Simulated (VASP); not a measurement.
# CoSi₂: density of states

CoSi₂ in the cubic space group Fm3̄m, with a = 5.313 Å. Calculated in VASP with the r²SCAN functional (a plane-wave cutoff of 450 eV and 15 × 15 × 15 k-points). The cell was relaxed with r²SCAN. Zero is the Fermi level.

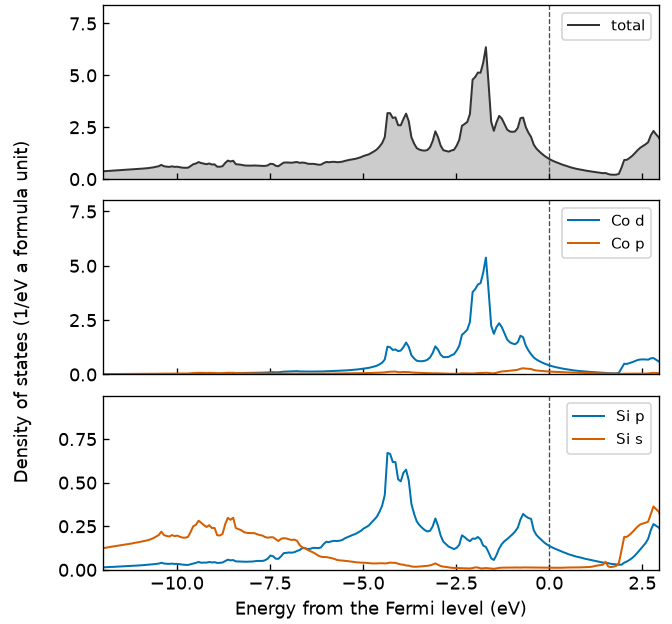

At the Fermi level there are 0.96 states per eV and formula unit. That is little beside the 2.8 that the 2 eV below average. The curves by orbital count only what lies inside spheres round the atoms.

Cost of the run (VASP, SCF and DOS, r2SCAN, spin-polarised, CoSi2, 3 atoms, k-mesh 15×15×15, cutoff 450 eV): 6.5 min of wall time on 2 MPI ranks of Intel Xeon Platinum 8488C (Sapphire Rapids), shared host.
